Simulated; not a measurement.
**The interstitial Cu_i (void) in MgO (Fm-3m) at charge +2**

How does the lattice of MgO (Fm-3m) respond to Cu_i (void) at charge +2, and which states lie at the filling edge? The model is a cell of 54 host atoms with 1 Cu put in.

Main program and level: unnamed code; plane-wave PAW DFT, r2SCAN; relaxation and single points of a defect supercell at fixed charge in a uniform background.

### Step 1. Set-up

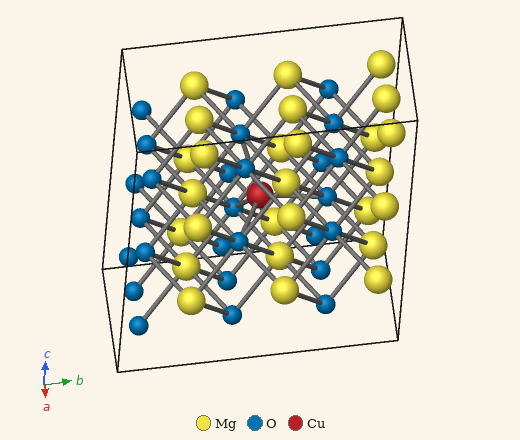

The cell as given, slightly off an axis (magnesium yellow, oxygen blue, copper red). Bonds to atoms that aren't drawn are left out.

The cell holds 55 atoms: 27 Mg, 27 O and 1 Cu. Cell: a = 8.925 Å, b = 8.925 Å, c = 8.925 Å, α = 60.0°, β = 60.0°, γ = 60.0°. It derives from MgO (space group Fm-3m). Nearest the centre at fractional (0.250, 0.250, 0.917): Cu55 at 0.00 Å, Mg25 at 1.82 Å, O2 at 1.82 Å, Mg19 at 1.82 Å, O24 at 1.82 Å, O12 at 1.82 Å, Mg7 at 1.82 Å, Mg29 at 1.82 Å. The cell carries charge +2.

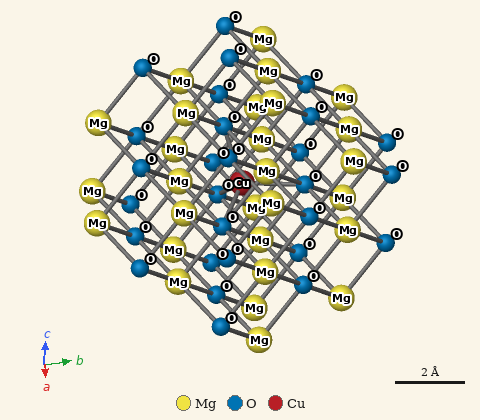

The atoms within 5 Å of the centre.

Coordinates:

```xyz
55
Lattice="0.0000 6.3112 6.3112 6.3112 0.0000 6.3112 6.3112 6.3112 0.0000" Properties=species:S:1:pos:R:3 pbc="T T T"
Mg    0.0000    0.0000    0.0000
O     2.1037    2.1037    2.1037
Mg    2.1037    2.1037    0.0000
O     4.2075    4.2075    2.1037
Mg    4.2075    4.2075    0.0000
O     6.3112    6.3112    2.1037
Mg    2.1037    0.0000    2.1037
O     4.2075    2.1037    4.2075
Mg    4.2075    2.1037    2.1037
O     6.3112    4.2075    4.2075
Mg    6.3112    4.2075    2.1037
O     8.4150    6.3112    4.2075
Mg    4.2075    0.0000    4.2075
O     6.3112    2.1037    6.3112
Mg    6.3112    2.1037    4.2075
O     8.4150    4.2075    6.3112
Mg    8.4150    4.2075    4.2075
O    10.5187    6.3112    6.3112
Mg    0.0000    2.1037    2.1037
O     2.1037    4.2075    4.2075
Mg    2.1037    4.2075    2.1037
O     4.2075    6.3112    4.2075
Mg    4.2075    6.3112    2.1037
O     6.3112    8.4150    4.2075
Mg    2.1037    2.1037    4.2075
O     4.2075    4.2075    6.3112
Mg    4.2075    4.2075    4.2075
O     6.3112    6.3112    6.3112
Mg    6.3112    6.3112    4.2075
O     8.4150    8.4150    6.3112
Mg    4.2075    2.1037    6.3112
O     6.3112    4.2075    8.4150
Mg    6.3112    4.2075    6.3112
O     8.4150    6.3112    8.4150
Mg    8.4150    6.3112    6.3112
O    10.5187    8.4150    8.4150
Mg    0.0000    4.2075    4.2075
O     2.1037    6.3112    6.3112
Mg    2.1037    6.3112    4.2075
O     4.2075    8.4150    6.3112
Mg    4.2075    8.4150    4.2075
O     6.3112   10.5187    6.3112
Mg    2.1037    4.2075    6.3112
O     4.2075    6.3112    8.4150
Mg    4.2075    6.3112    6.3112
O     6.3112    8.4150    8.4150
Mg    6.3112    8.4150    6.3112
O     8.4150   10.5187    8.4150
Mg    4.2075    4.2075    8.4150
O     6.3112    6.3112   10.5187
Mg    6.3112    6.3112    8.4150
O     8.4150    8.4150   10.5187
Mg    8.4150    8.4150    8.4150
O    10.5187   10.5187   10.5187
Cu    7.3631    7.3631    3.1556
```

The host's dielectric constants go in as inputs: 3.24 for the electrons alone, 10.37 with the ions, from a response run on this crystal (DFPT, PBEsol) at that run's own cell.

The cell's shortest repeat is 8.9 Å.

The run is spin-polarised, with the moment locked to 1 μB.

### Step 2. Relaxing the atoms, r2SCAN

Random displacements of about 0.05 Å break the site symmetry at the start, so that the relaxation can reach a distorted minimum if there is one. Forces are taken at one point at (¼, ¼, ¼). The cell holds 2 electrons fewer than the neutral one, with a uniform background that keeps it neutral on the whole. The electron count is odd, so at least one spin is unpaired; this run locks the moment at 1 μB.

qp2_M1.relax/input.yaml reads:

```yaml
crystal:
  lattice:
    - [0.0, 2.10374764, 2.10374764]
    - [2.10374764, 0.0, 2.10374764]
    - [2.10374764, 2.10374764, 0.0]
  atoms:
    - { symbol: Mg, position: [0.0, 0.0, 0.0] }
    - { symbol: O, position: [0.5, 0.5, 0.5] }
  supercell: [3, 3, 3]
  defects: [{ interstitial: { symbol: Cu, position: [0.25, 0.25, 0.916667] } }]
total_charge: 2
basis:
  ecutwfc: 500
  xc_grid: 2
hamiltonian:
  xc: r2scan
  pseudopotentials: { kind: paw, paw: { folder: soft_1 } }
kpoints:
  mp_grid: { grid: [1, 1, 1], shift: [0.25, 0.25, 0.25] }
magnetization:
  spin_polarized: true
  initial_magnetization: 1
  spin_locking: { lock_magnetization: hard }
scf:
  occupations: { method: fixed }
  max_iter: 80
output:
  forces: true
  charged_corrections: { epsilon: 3.24, static_epsilon: 10.37 }
relax:
  f_tol: 0.02
  max_steps: 80
  random_displacement: { amplitude: 0.05, seed: 2642 }
checkpoint:
  write: "../qp2_M1.relax.run"
  compress: false
  write_wavefunctions: true
  write_every: 100000
```

Launch:

```console
> dft run input.yaml --threads 4 --pin off --max-ram 7536MiB --backend cpu --events-out ev --progress --plain --runs-dir out
```

Numbers of over 12 decimals in the logs are rounded to 6 here.

What it wrote:

```text
[... repeated set-up lines and file paths are left out, and long positions are rounded to six places ...]
Warning: This run holds its total moment fixed (magnetization.spin_locking.lock_magnetization: hard) and mixes its density by anderson or broyden (scf.mixing.algorithm, typed or taken by auto). [...]
Engine: dft, x86_64-unknown-linux-gnu
Pseudopotentials: kind: paw
Pseudopotential: Mg, paw, valence charge 10, recommended cutoff 500 eV (meta_gga), soft_1/Mg.paw
Pseudopotential: O, paw, valence charge 6, recommended cutoff 500 eV (meta_gga), soft_1/O.paw
Pseudopotential: Cu, paw, valence charge 19, recommended cutoff 500 eV (meta_gga), soft_1/Cu.paw
Functional definition: r2SCAN
  parameter k0 = 0.174
  parameter k1 = 0.065
  parameter a1 = 4.9479
  exchange = r2scan_x(k0 = k0, k1 = k1, a1 = a1)
  correlation = r2scan_c
Crystal: 55 atoms, lattice volume = 502.776 Å³
Basis set: ecut = 500 eV, 12675 PW (Γ), exchange–correlation on 144×144×144 points (8 copies of the dense FFT grid, shifted against one another)
Bands: 280, of which v1, the nominal top of the filled ones, is band 225 counted from 1 (224 counted from 0)
Symmetry: 1 space group operations
k-points: 1
Non-local potential: Mg, projectors of the file, l = 0: 3, l = 1: 2, l = 2: 1
Non-local potential: O, projectors of the file, l = 0: 2, l = 1: 2, l = 2: 1
Non-local potential: Cu, projectors of the file, l = 0: 3, l = 1: 2, l = 2: 3, l = 3: 1
PAW form: soft (Blöchl's): semilocal exchange-correlation on the pseudo side does not see the compensation charge
PAW frozen core: Mg, regenerated for the run's functional (the file was generated under x = pbe(κ = 0.804, μ = 0.219515), c = pbe(β = 0.066725))
PAW frozen core: O, regenerated for the run's functional (the file was generated under x = pbe(κ = 0.804, μ = 0.219515), c = pbe(β = 0.066725))
PAW frozen core: Cu, regenerated for the run's functional (the file was generated under x = pbe(κ = 0.804, μ = 0.219515), c = pbe(β = 0.066725))
PAW one-centre angular grid: Mg, 302 points (default); XC on 224 Gauss nodes
PAW one-centre angular grid: O, 302 points (default); XC on 160 Gauss nodes
PAW one-centre angular grid: Cu, 590 points (default); XC on 160 Gauss nodes
Initial density: superposition of atomic densities (chi_scale 0.1, normalization cell, long waves kept (reshape's long-wave potential 0.25 eV rms))
Starting moments: Σ|m| = 1 μB on 55 of 55 sites
Initial wavefunctions: pseudopotential atomic-orbital guess
Functional: x = r2scan, c = r2scan; τ floored in thin density (d = 2e-4 eV/Å³)
SCF iter   1: F=—  HF=-74082.144299 eV  |F-HF|=—  |Δ(HF+E_count)|=         —  Δρ=5.29e-2 (↑4.91e-2 ↓5.29e-2)  dr2=3.19e1  dr2_τ=4.61e-1  dr2_m=1.04e-1  M=1.000 μB ∫|m|=1.043 μB  β_m=1.20  ethr=3.10e-3  ⟨swp⟩=5.0  Hψ=1674  notcnv=0  defer=104
preconditioner: auto → Resta (q_TF=auto, 2.677 Å⁻¹)  ε∞=3.1  [insulator: Δε(μ)=0.048 eV  Ē_g=17.016 eV  n_scr=168 (ndim 8)  ℏωp=24.8 eV  f_vac=0.000  ε∞_Penn≈3.1]
spin=Collinear: Resta preconditioning applied to the charge; magnetization (m = ρ↑ − ρ↓) channel mixes plain (no charge-response kernel on spin).
SCF iter   2: F=—  HF=-74084.251589 eV  |F-HF|=—  |Δ(HF+E_count)|=    2.11e0  Δρ=3.24e-2 (↑3.24e-2 ↓3.17e-2)  dr2=1.34e1  dr2_τ=9.69e-2  dr2_m=8.22e-3  M=1.000 μB ∫|m|=1.166 μB  β_m=1.20  ethr=3.10e-3  ⟨swp⟩=2.0  Hψ=1056  notcnv=0  defer=106  κ⁻¹=1.0e0(r=1)
SCF iter   3: F=—  HF=-74087.360544 eV  |F-HF|=—  |Δ(HF+E_count)|=    3.11e0  Δρ=1.94e-2 (↑1.27e-2 ↓1.94e-2)  dr2=3.17e0  dr2_τ=4.24e-2  dr2_m=1.80e-1  M=1.000 μB ∫|m|=1.250 μB  β_m=1.20  ethr=2.99e-3  ⟨swp⟩=2.0  Hψ=925  notcnv=0  defer=104  κ⁻¹=7.2e-2(r=2)
SCF iter   4: F=—  HF=-74088.079603 eV  |F-HF|=—  |Δ(HF+E_count)|=   7.19e-1  Δρ=1.38e-2 (↑1.01e-2 ↓1.38e-2)  dr2=1.50e0  dr2_τ=2.36e-2  dr2_m=2.30e-1  M=1.000 μB ∫|m|=1.168 μB  β_m=1.20  ethr=7.06e-4  ⟨swp⟩=2.0  Hψ=1053  notcnv=0  defer=107  κ⁻¹=6.5e-2(r=3)
SCF iter   5: F=—  HF=-74089.033236 eV  |F-HF|=—  |Δ(HF+E_count)|=   9.54e-1  Δρ=6.82e-3 (↑3.97e-3 ↓6.82e-3)  dr2=2.94e-1  dr2_τ=3.26e-3  dr2_m=2.82e-2  M=1.000 μB ∫|m|=1.184 μB  β_m=1.20  ethr=3.33e-4  ⟨swp⟩=3.0  Hψ=920  notcnv=0  defer=107  κ⁻¹=1.2e-2(r=4)
SCF iter   6: F=—  HF=-74089.146038 eV  |F-HF|=—  |Δ(HF+E_count)|=   1.13e-1  Δρ=2.84e-3 (↑2.84e-3 ↓2.69e-3)  dr2=7.16e-2  dr2_τ=1.08e-3  dr2_m=3.17e-4  M=1.000 μB ∫|m|=1.174 μB  β_m=1.20  ethr=6.54e-5  ⟨swp⟩=2.0  Hψ=689  notcnv=0  defer=107  κ⁻¹=1.5e-3(r=5)
SCF iter   7: F=—  HF=-74089.171682 eV  |F-HF|=—  |Δ(HF+E_count)|=   2.56e-2  Δρ=1.49e-3 (↑7.84e-4 ↓1.49e-3)  dr2=1.75e-2  dr2_τ=1.85e-4  dr2_m=2.67e-3  M=1.000 μB ∫|m|=1.173 μB  β_m=1.20  ethr=1.59e-5  ⟨swp⟩=2.5  Hψ=918  notcnv=0  defer=107  κ⁻¹=4.4e-4(r=6)
SCF iter   8: F=—  HF=-74089.172124 eV  |F-HF|=—  |Δ(HF+E_count)|=   4.42e-4  Δρ=7.93e-4 (↑4.17e-4 ↓7.93e-4)  dr2=3.90e-3  dr2_τ=6.43e-5  dr2_m=4.76e-4  M=1.000 μB ∫|m|=1.179 μB  β_m=1.20  ethr=3.90e-6  ⟨swp⟩=2.0  Hψ=918  notcnv=0  defer=107  κ⁻¹=9.6e-5(r=7)
SCF iter   9: F=—  HF=-74089.174759 eV  |F-HF|=—  |Δ(HF+E_count)|=   2.64e-3  Δρ=1.01e-3 (↑2.36e-4 ↓1.01e-3)  dr2=6.05e-3  dr2_τ=4.00e-5  dr2_m=1.02e-3  M=1.000 μB ∫|m|=1.176 μB  β_m=1.20  ethr=8.68e-7  ⟨swp⟩=2.0  Hψ=918  notcnv=0  defer=107  κ⁻¹=2.9e-5(r=8)
SCF iter  10: F=—  HF=-74089.175962 eV  |F-HF|=—  |Δ(HF+E_count)|=   1.20e-3  Δρ=5.05e-4 (↑1.76e-4 ↓5.05e-4)  dr2=1.71e-3  dr2_τ=8.96e-6  dr2_m=1.71e-4  M=1.000 μB ∫|m|=1.177 μB  β_m=1.20  ethr=8.68e-7  ⟨swp⟩=2.0  Hψ=917  notcnv=0  defer=107  κ⁻¹=9.1e-6(r=8)
SCF iter  11: F=—  HF=-74089.176369 eV  |F-HF|=—  |Δ(HF+E_count)|=   4.07e-4  Δρ=3.57e-4 (↑1.34e-4 ↓3.57e-4)  dr2=8.21e-4  dr2_τ=3.39e-6  dr2_m=7.83e-5  M=1.000 μB ∫|m|=1.177 μB  β_m=1.20  ethr=3.80e-7  ⟨swp⟩=2.0  Hψ=521  notcnv=0  defer=107  κ⁻¹=5.7e-6(r=8)
SCF iter  12: F=—  HF=-74089.176525 eV  |F-HF|=—  |Δ(HF+E_count)|=   1.56e-4  Δρ=7.01e-5 (↑6.46e-5 ↓7.01e-5)  dr2=4.56e-5  dr2_τ=5.07e-7  dr2_m=1.50e-6  M=1.000 μB ∫|m|=1.177 μB  β_m=1.20  ethr=1.83e-7  ⟨swp⟩=2.0  Hψ=633  notcnv=0  defer=107  κ⁻¹=8.3e-6(r=8)
SCF iter  13: F=—  HF=-74089.176532 eV  |F-HF|=—  |Δ(HF+E_count)|=   7.05e-6  Δρ=6.82e-5 (↑3.06e-5 ↓6.82e-5)  dr2=3.07e-5  dr2_τ=2.08e-7  dr2_m=2.65e-6  M=1.000 μB ∫|m|=1.177 μB  β_m=1.20  ethr=1.02e-8  ⟨swp⟩=2.0  Hψ=913  notcnv=0  defer=107  κ⁻¹=2.7e-5(r=8)
SCF iter  14: F=—  HF=-74089.176529 eV  |F-HF|=—  |Δ(HF+E_count)|=   2.97e-6  Δρ=1.54e-5 (↑1.08e-5 ↓1.54e-5)  dr2=2.52e-6  dr2_τ=3.80e-8  dr2_m=1.31e-7  M=1.000 μB ∫|m|=1.177 μB  β_m=1.20  ethr=2.23e-9  ⟨swp⟩=2.0  Hψ=1650  notcnv=0  κ⁻¹=9.2e-6(r=8)
[...]
SCF iter   4: F=—  HF=-74097.684693 eV  |F-HF|=—  |Δ(HF+E_count)|=   1.42e-4  Δρ=7.81e-5 (↑7.48e-5 ↓7.81e-5)  dr2=3.73e-5  dr2_τ=6.79e-7  dr2_m=1.10e-6  M=1.000 μB ∫|m|=1.147 μB  β_m=1.20  ethr=4.21e-8  ⟨swp⟩=2.0  Hψ=909  notcnv=0  defer=100  κ⁻¹=9.6e-3(r=3)
SCF iter   5: F=—  HF=-74097.685320 eV  |F-HF|=—  |Δ(HF+E_count)|=   6.27e-4  Δρ=2.03e-5 (↑1.95e-5 ↓2.03e-5)  dr2=4.00e-6  dr2_τ=5.21e-8  dr2_m=1.74e-8  M=1.000 μB ∫|m|=1.147 μB  β_m=1.20  ethr=8.30e-9  ⟨swp⟩=2.0  Hψ=909  notcnv=0  defer=100  κ⁻¹=1.4e-3(r=4)
SCF iter   6: F=—  HF=-74097.685323 eV  |F-HF|=—  |Δ(HF+E_count)|=   3.45e-6  Δρ=1.17e-5 (↑1.10e-5 ↓1.17e-5)  dr2=1.08e-6  dr2_τ=1.06e-8  dr2_m=8.00e-9  M=1.000 μB ∫|m|=1.147 μB  β_m=1.20  ethr=8.90e-10  ⟨swp⟩=2.0  Hψ=909  notcnv=0  defer=100  κ⁻¹=1.3e-4(r=5)
SCF iter   7: F=—  HF=-74097.685324 eV  |F-HF|=—  |Δ(HF+E_count)|=   6.83e-7  Δρ=7.45e-6 (↑6.28e-6 ↓7.45e-6)  dr2=3.78e-7  dr2_τ=4.22e-9  dr2_m=7.10e-9  M=1.000 μB ∫|m|=1.147 μB  β_m=1.20  ethr=2.40e-10  ⟨swp⟩=2.0  Hψ=881  notcnv=0  defer=100  κ⁻¹=5.6e-5(r=6)
SCF iter   8: F=—  HF=-74097.685325 eV  |F-HF|=—  |Δ(HF+E_count)|=   4.45e-7  Δρ=4.11e-6 (↑3.04e-6 ↓4.11e-6)  dr2=7.82e-8  dr2_τ=8.99e-10  dr2_m=4.22e-9  M=1.000 μB ∫|m|=1.147 μB  β_m=1.20  ethr=2.23e-11  ⟨swp⟩=2.0  Hψ=1814  notcnv=0  κ⁻¹=1.7e-5(r=7)
SCF iter   9: F=—  HF=-74097.685325 eV  |F-HF|=—  |Δ(HF+E_count)|=   1.57e-7  Δρ=3.40e-6 (↑2.42e-6 ↓3.40e-6)  dr2=4.45e-8  dr2_τ=3.91e-10  dr2_m=1.52e-9  M=1.000 μB ∫|m|=1.147 μB  β_m=1.20  ethr=1.74e-11  ⟨swp⟩=3.0  Hψ=1466  notcnv=0  κ⁻¹=2.2e-6(r=8)
SCF iter  10: F=-74097.685325 eV  HF=-74097.685325 eV  |F-HF|=6.26e-8  |Δ(HF+E_count)|=   1.51e-7  Δρ=2.51e-6 (↑1.69e-6 ↓2.51e-6)  dr2=2.26e-8  dr2_τ=1.79e-10  dr2_m=8.90e-10  M=1.000 μB ∫|m|=1.147 μB  ethr=9.92e-12  ⟨swp⟩=3.0  Hψ=1466  notcnv=0
SCF 19 converged in 10 iterations: F = -74097.685325 eV  dr2 = 2.26e-8
relax step  19: F+E_penalty+E_count = -74097.68532491 eV  Δ(F+E_penalty+E_count) = -1.785e-5 eV  max|allowed force component| = 1.490e-2 eV/Å  Δτ_max = 0.0096 Å  (10 SCF iters, accepted)
NSCF: frozen V_eff on 1 k-points
the band table was solved once a step of the walk had ended and its energy, with any forces and stress, was formed, with the checks that follow a solve (2280 applications of the Hamiltonian). They found nothing against the state; [...]
iter 1 solved again at ethr=5.03e-12 eV; its pass at ethr=3.10e-3 eV (dr2=2.26e-8 eV) is discarded
SCF iter   1: F=—  HF=-74097.685325 eV  |F-HF|=—  |Δ(HF+E_count)|=         —  Δρ=2.52e-6 (↑1.69e-6 ↓2.52e-6)  dr2=2.26e-8  dr2_τ=1.79e-10  dr2_m=8.92e-10  M=1.000 μB ∫|m|=1.147 μB  β_m=1.20  ethr=5.03e-12  ⟨swp⟩=1.0  Hψ=1554  notcnv=0
SCF iter   2: F=-74097.685325 eV  HF=-74097.685325 eV  |F-HF|=5.21e-8  |Δ(HF+E_count)|=   3.22e-8  Δρ=2.23e-6 (↑1.53e-6 ↓2.23e-6)  dr2=1.77e-8  dr2_τ=1.35e-10  dr2_m=6.47e-10  M=1.000 μB ∫|m|=1.147 μB  ethr=5.03e-12  ⟨swp⟩=3.0  Hψ=1159  notcnv=0
SCF 20 converged in 2 iterations: F = -74097.685325 eV  dr2 = 1.77e-8
NSCF: frozen V_eff on 1 k-points
the band table was solved once a step of the walk had ended and its energy, with any forces and stress, was formed, with the checks that follow a solve (1616 applications of the Hamiltonian). They found nothing against the state; [...]
SCF converged after 2 iterations
Stability not checked: this state was not tested for a lower state beside it, because the mixer in use, unlike msr1, does not test its closes by its own steps (another_mixer; see scf.mixing.algorithm and scf.lower_state_search)
Magnetization: 1.0000 μB (225.0000 up, 224.0000 down)
Absolute magnetization: 1.1427 μB (∫|ρ↑−ρ↓|, with the PAW one-centre terms)
Spin contamination: 0.0032 ħ² per cell (⟨S²⟩ above its minimum at these occupations)
Per-site moments (μB) at R_I (Å): [(-9.093484793306157e-5, 0.858532), (0.117126, 0.745416), (-0.000117477, 0.842826), [... 52 left out ...]
Free energy (F): -74097.685325 eV
Harris-Foulkes:  -74097.685325 eV  (|F-HF|=5.21e-8)
Internal energy: -74097.685325 eV  (E = F + TS)
E sigma→0 (E₀):  -74097.685325 eV
Fermi energy:    8.367552 (↑ 8.288353, ↓ 8.367552) eV
--- Per-component energies (eV) ---
  E_band       = -8794.834648
  E_kinetic    = 6855.765007
  E_local      = -51557.191428  (includes V_loc(G=0)·N_el)
  E_nonlocal   = 7558.467342
  E_hartree    = 17785.801179
  E_xc         = -2714.908374
  E_vxc        = -3911.645157  (∫ρ·V_xc dr)
  E_paw        = -14496.166400  (= ΣΔE_a)
  E_vpaw       = -3561.394615  (= ΣTr[D̂ρ^β])
  E_aug_tail   = 0.007753  (compensation charges beyond the density's cutoff)
  E_vtau       = 249.555321  (kinetic-family band-sum trace: ∫τ·v_τ [+ j·A + Jᵃ·Aᵃ] dr)
  E_ewald      = -37527.589270
  E_core_change = -1.871135  (= ΣΔE_core)
  E_smearing   = -0.000000  (= −TS)
  E_closure    = -0.000000  (closes the sum)
  E_deformation_potential = 37.722868  (in the stress; not in F)
  Σ components = -74097.685325   (vs F -74097.685325, Δ=0.00e0)
--- Forces (eV/Å), atoms counted from 1 ---
  atom   1  Mg    -0.00153650    -0.00334793    -0.00189079
  atom   2  O     -0.00661843    -0.00464988     0.00793269
  [... 3 atoms left out ...]
  atom   6  O      0.00576326     0.00808056     0.00673973
  atom   7  Mg    -0.00028053     0.00334359     0.00540601
  atom   8  O      0.00176496    -0.00053438    -0.00314397
  [... 3 atoms left out ...]
  atom  12  O      0.00033631    -0.00425304     0.00119039
  [... 6 atoms left out ...]
  atom  19  Mg    -0.00184122     0.00198115    -0.00588739
  [... 4 atoms left out ...]
  atom  24  O      0.00457755    -0.01329091    -0.00681959
  atom  25  Mg     0.00892059     0.00138607     0.00761598
  [... 3 atoms left out ...]
  atom  29  Mg     0.00643998    -0.00165931     0.00149178
  [... 25 atoms left out ...]
  atom  55  Cu    -0.01508194     0.00324798    -0.01514445
  max |Σ_I F_I| component: 1.31e-2 eV/Å
--- Charged-cell corrections in eV (Makov–Payne, q = +2.000 e, ε = 10.370) ---
  F (periodic)     = -74097.685325  (uncorrected; the corrections below are reported, never added to it)
  E_corr1          = +1.008752  (monopole, q²α_M/2εL)
  F Makov-Payne    = -74096.676573  (F + E_corr1; no measured alignment; for a localised charge, not one spread in a band: unchecked)
  no potential alignment in this run, which stands beside a crystal: run the host's input off dft write-host-input, and read the two finished runs by dft place-levels (neither reads a slab, a wire or a sheet, whose cell leaves a vacuum)
--- Band table (eV) ---
  k-point 0 ↑: bands = ["-108.4061", "-67.2711", "-67.2286", "-67.0400", [... 272 left out ...] "21.6902", "21.7117", "21.8014", "21.8368"]
  k-point 0 ↓: bands = ["-107.5671", "-67.2723", "-67.2274", "-67.0407", [... 272 left out ...] "21.7068", "21.7172", "21.8169", "21.8522"]
--- Relaxed structure (19 steps of the walk, 16 accepted, 0 SCFs on fresh bases) ---
  F+E_penalty+E_count = -74097.68532491 eV   max|allowed force component| = 1.490e-2 eV/Å
  atoms:
    - { symbol: Mg, position: [-0.003004, -0.002340, 0.001243] }
    - { symbol: O, position: [0.147906, 0.166069, 0.182944] }
    [... 3 atoms left out ...]
    - { symbol: O, position: [0.171560, 0.161982, 0.837940] }
    - { symbol: Mg, position: [-0.036514, 0.342751, 0.010767] }
    - { symbol: O, position: [0.162029, 0.505636, 0.172830] }
    [... 3 atoms left out ...]
    - { symbol: O, position: [0.169608, 0.499098, 0.836111] }
    [... 6 atoms left out ...]
    - { symbol: Mg, position: [0.344771, -0.054274, 0.011090] }
    [... 4 atoms left out ...]
    - { symbol: O, position: [0.516622, 0.165932, 0.814503] }
    - { symbol: Mg, position: [0.354489, 0.367658, 0.020834] }
    [... 3 atoms left out ...]
    - { symbol: Mg, position: [0.344367, 0.342659, 0.629945] }
    [... 25 atoms left out ...]
    - { symbol: Cu, position: [0.274165, 0.240573, 0.940546] }
```

Wall time 8.9 min (4 threads of Intel Xeon 6975P-C (Granite Rapids), shared host); peak memory 2.6 GiB; 34 min of CPU time.

[end of part 1 of 2]

[Logs are printed without paths, hosts, clocks, repeated set-up lines and the standing remarks that a program may print on its own settings, such as how far it seeks lower states.]

[Hosts, paths, dates, database ids (printed as entryN), source tags and the programs' standing remarks are cut or masked in the printed files.]

[A defect's name tells the site on which it was built; relaxed atoms can leave that site.]

[For some hosts the program warned that the k-mesh of the response run may be too coarse for force constants and the static dielectric constant; such warnings are not shown here.]
